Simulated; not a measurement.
# S_F (−1) in a 54-atom cell of K2TiF6 (P-3m1), part 2 of 2

Aim: the structure, spin and electronic states of S_F in K2TiF6 (P-3m1) with charge −1. The model is a cell of 54 host atoms with 1 F taken out and 1 S put in.

Plane-wave PAW DFT, PBEsol; relaxation and single points of a defect supercell at fixed charge in a uniform background.

So far: The starting structure; Geometry, PBEsol.

**3. Levels and charges at this geometry**

Level of this step: plane-wave PAW DFT, PBEsol; single point of a charged defect supercell on the structure relaxed with PBEsol.

The relaxed structure is kept and the sampling changed to a 2×2×2 shifted mesh. This run also reports how far each state near the gap is spread.

The sampling is now a 2×2×2 shifted mesh.

The input, qm1.point/input.yaml:

```yaml
crystal:
  checkpoint: "../qm1.relax.run"
  host: checkpoint
total_charge: -1
basis:
  ecutwfc: 420
  xc_grid: 2
hamiltonian:
  xc: pbesol
kpoints:
  mp_grid: { grid: [2, 2, 2], shift: [0.5, 0.5, 0.5] }
scf:
  occupations: { method: fermi_dirac, width: 0.01 }
  max_iter: 80
output:
  forces: true
  eigenvalues: true
  charged_corrections:
    epsilon: [2.35, 2.35, 2.3]
    static_epsilon: [9.46, 9.46, 10.69]
    defect_position: [0.666667, 0.491753, 0.38615]
  eigenstates: { localisation: true }
  populations: true
  band_densities: [{ bands: [v1, v1] }, { bands: [c1, c1] }]
  write_density: true
  write_potential: true
  volumetric_format: npy
  elf: true
checkpoint:
  read: "../qm1.relax.run"
  write: "../qm1.point.run"
  compress: false
  write_wavefunctions: false
  write_every: 100000
```

The run is started by

```console
$ dft run input.yaml --threads 4 --pin off --max-ram 6594MiB --backend cpu --events-out ev --progress --plain --runs-dir out
```

Numbers of over 12 decimals in the logs are rounded to 6 here.

What it wrote:

```text
[...]
crystal.checkpoint: the structure is that of <dir>, a `relax` run, at its step 7: its result, under pbesol at a charge of -1 e; 54 atoms read, 0 with a starting moment; crystal.structure_sha256 for this input is
[...]
Crystal: 54 atoms, lattice volume = 785.695 Å³
Basis set: ecut = 420 eV, 15427 PW (Γ), exchange–correlation on 144×144×128 points (8 copies of the dense FFT grid, shifted against one another)
Bands: 270, of which v1, the nominal top of the filled ones, is band 216 counted from 1 (215 counted from 0)
Symmetry: 1 space group operations
[...]
k-points: 4 of 8 (time reversal used)
[...]
Stability of the state it starts from, as read at its close in the unpolarized treatment: not read negative (Ritz values of 1 − χ₀K, real part plus size of imaginary part, from 1.0 to 1.2, by its mixing steps under no symmetry)
[...]
iter 1 solved again at ethr=2.71e-8 eV; its pass at ethr=3.10e-3 eV (dr2=1.17e-4 eV) is discarded
[...]
SCF iter   7: F=-62004.430220 eV  HF=-62004.430220 eV  |F-HF|=5.31e-10  |Δ(HF+E_count)|=   6.94e-9  Δρ=1.51e-6  dr2=1.71e-8  ethr=2.31e-11  ⟨swp⟩=7.5  Hψ=5472  notcnv=0
SCF 1 converged in 7 iterations: F = -62004.430220 eV  dr2 = 1.71e-8
[...]
SCF converged after 7 iterations
Free energy (F): -62004.430220 eV
[...]
Internal energy: -62004.430220 eV  (E = F + TS)
E sigma→0 (E₀):  -62004.430220 eV
Fermi energy:    5.725535 eV
[...]
--- Forces (eV/Å), atoms counted from 1 ---
  atom   1  K     -0.00212501    -0.00393234     0.00606493
  atom   2  K      0.00266342     0.00426050     0.00699423
  [... 9 atoms left out ...]
  atom  12  F      0.00993909     0.00629284    -0.00268731
  [... 2 atoms left out ...]
  atom  15  S      0.00796502    -0.00334802    -0.01604863
  [... 1 atom left out ...]
  atom  17  F     -0.00132720    -0.01040966    -0.00379208
  [... 3 atoms left out ...]
  atom  21  F     -0.00480719     0.00034664     0.00271593
  [... 1 atom left out ...]
  atom  23  F     -0.00237607     0.00426337     0.00251476
  [... 12 atoms left out ...]
  atom  36  Ti     0.00212113    -0.00199199     0.01212522
  [... 11 atoms left out ...]
  atom  48  F     -0.00093189    -0.00060820     0.00840119
  [... 1 atom left out ...]
  atom  50  F     -0.00224684     0.00046788     0.01197414
  [... 4 atoms left out ...]
  max |Σ_I F_I| component: 2.16e-5 eV/Å
[...]
F Makov-Payne    = n/a  (the rows are of the electrons' constant alone; dft place-levels tells what screens the charge)
[...]
--- Band table (eV) ---
[...]
[... further k-points left out ...]
--- Löwdin populations: 54 sites ---
  site symbol       q [e]
     0      K      8.1992
     1      K      8.1991
  [... 9 atoms left out ...]
    11      F      7.5536
  [... 2 atoms left out ...]
    14      S      6.6541
  [... 1 atom left out ...]
    16      F      7.5534
  [... 3 atoms left out ...]
    20      F      7.4893
  [... 1 atom left out ...]
    22      F      7.4892
  [... 12 atoms left out ...]
    35     Ti     10.6939
  [... 11 atoms left out ...]
    47      F      7.5390
  [... 1 atom left out ...]
    49      F      7.5388
  [... 4 atoms left out ...]
  spilling = 0.003188 (of n_electrons = 432.000000)
--- Band densities, each state counted as filled ---
  window                                       electrons  max residual (eV)  cut levels
  bands: [v1, v1]                               2.000000             1.8e-9           0
  bands: [c1, c1]                               2.000000             2.5e-5           0
```

Wall time 58 s (4 threads of Arm Neoverse V2, shared host); peak memory 3.9 GiB.

In the SCF lines HF is the Harris–Foulkes energy and dr2 the Hartree energy of the density residual, in eV; the loop may stop once dr2 is under the threshold and the program's other checks hold. Hψ counts applications of the Hamiltonian.

Under PBEsol at a 2×2×2 shifted mesh the largest force component on this structure is 0.02 eV/Å.

From eigenstates.tsv, first k-point; energies on the run's zero. The participation number counts the atoms that a state is spread over, of 54; bands count from 0.

| spin | band | energy (eV) | occupation | participation | largest share on | share |
| --- | --- | --- | --- | --- | --- | --- |
| both | 210 | 2.146 | 2.00 | 4.8 | F48 | 0.25 |
| both | 211 | 2.333 | 2.00 | 2.1 | F54 | 0.67 |
| both | 212 | 2.409 | 2.00 | 1.9 | F54 | 0.71 |
| both | 213 | 4.259 | 2.00 | 2.3 | S15 | 0.63 |
| both | 214 | 4.751 | 2.00 | 2.1 | S15 | 0.69 |
| both | 215 | 4.884 | 2.00 | 2.1 | S15 | 0.68 |
| both | 216 | 6.567 | 0.00 | 3.4 | Ti7 | 0.40 |
| both | 217 | 6.590 | 0.00 | 3.4 | Ti8 | 0.44 |
| both | 218 | 6.596 | 0.00 | 3.4 | Ti7 | 0.44 |
| both | 219 | 6.615 | 0.00 | 3.5 | Ti8 | 0.38 |
| both | 220 | 6.654 | 0.00 | 3.5 | Ti8 | 0.41 |

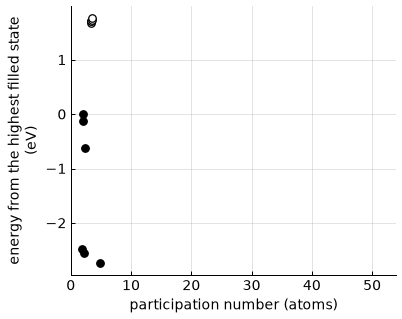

States next to the filling edge at the first k-point: energy against spread. Filled marks are occupied, open marks empty.

Under PBEsol at the first k-point of a 2×2×2 shifted mesh, the highest filled state is spread over 2 of 54 atoms, and the lowest empty one, 1.68 eV above it, is spread over 3 of 54 atoms.

Löwdin populations of the atoms near the centre, and their excess over far atoms of the same element, which can also hold differences between inequivalent host sites (the log counts sites from 0):

```
atom  distance from the centre (Å)  electrons  excess
 S15                          0.31      6.654       -
Ti36                          1.91     10.694   0.223
 F12                          2.79      7.554   0.054
 F17                          2.79      7.553   0.054
 F50                          2.88      7.539   0.039
 F48                          2.88      7.539   0.039
  K2                          2.96      8.199   0.018
  K1                          2.96      8.199   0.018
```

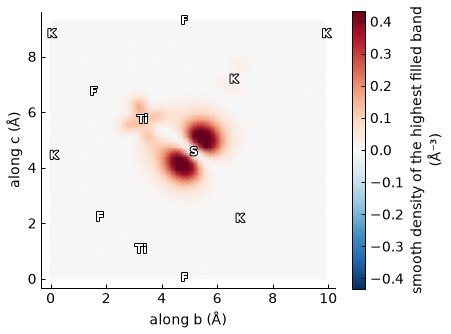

Smooth density of the highest filled band in the bc plane at fractional x = 0.667, through the centre, with atoms of K and Ti and S and F within 0.45 Å of it.

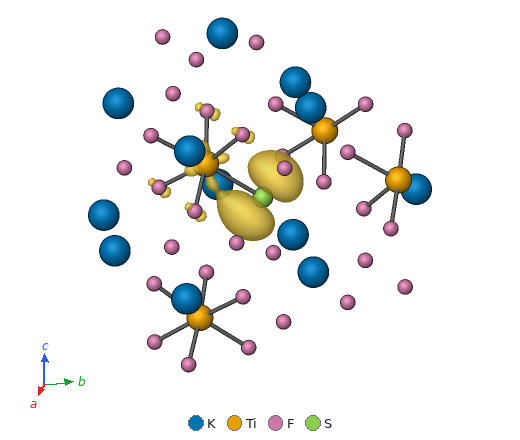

Surface of smooth density of the highest filled band = 0.1 Å⁻³, which holds about 50 % of the integral of its size. Atoms within 5.5 Å of the centre are drawn.

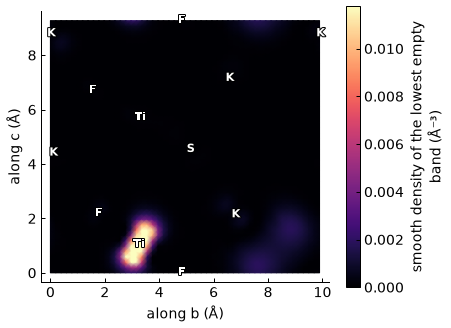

Smooth density of the lowest empty band in the bc plane at fractional x = 0.667, through the centre, with atoms of K and Ti and S and F within 0.45 Å of it.

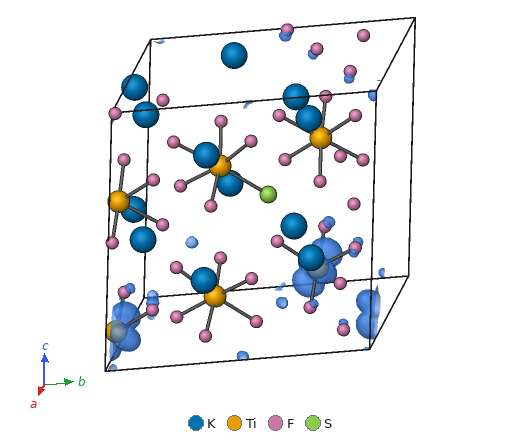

Surface of smooth density of the lowest empty band = 0.074 Å⁻³, which holds about 70 % of the integral of its size. Bonds to atoms that aren't drawn are left out.

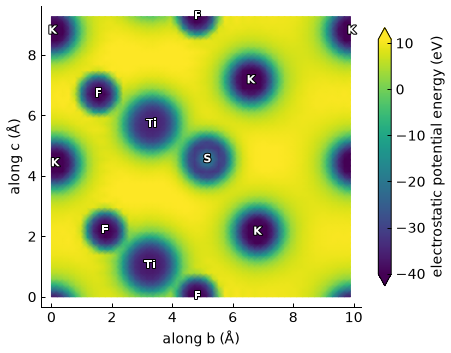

Electrostatic potential energy in the bc plane at fractional x = 0.667, through the centre, with atoms of K and Ti and S and F within 0.45 Å of it. With pseudopotentials it is smooth inside the atoms' cores, unlike the true potential.

**4. Results**

```yaml
charge: −1
total_moment: none, the run has no spin polarisation
energy_gained_in_the_first_finished_relaxation_of_this_state_as_set_up: 3.88 eV, from the randomly displaced start
largest_displacement_from_the_ideal_sites: 0.32 Å
neighbours_of_s15: Ti 2.18, K 2.92, K 2.96, K 2.96, K 2.98, F 3.01, F 3.01, F 3.02, F 3.02, F 3.06, F 3.06 Å
move_of_s15_off_its_site: 0.30 Å
highest_filled_state_at_the_first_k_point: spread over 2 of 54 atoms
lowest_empty_state_at_the_first_k_point: 1.68 eV above it, spread over 3 of 54 atoms
```

What this shows: At charge −1 the cell relaxes by 3.88 eV from its start (a figure that depends in part on that start) in its first finished relaxation; after the last one (PBEsol) atoms stand up to 0.32 Å from the ideal sites; at the first k-point the highest filled state is spread over 2 of 54 atoms and the lowest empty one lies 1.68 eV above it. The energy fell by 3.884 eV from the randomly displaced start; against the sites as typed, F50 ends farthest off, by 0.32 Å, once the mean shift is taken out. Keep in mind: PBEsol makes the gap too small and tends to spread out bound carriers.

[Logs are printed without paths, hosts, clocks, repeated set-up lines and the standing remarks that a program may print on its own settings, such as how far it seeks lower states.]

[Hosts, paths, dates, database ids (printed as entryN), source tags and the programs' standing remarks are cut or masked in the printed files.]

[A defect's name tells the site on which it was built; relaxed atoms can leave that site.]

[For some hosts the program warned that the k-mesh of the response run may be too coarse for force constants and the static dielectric constant; such warnings are not shown here.]
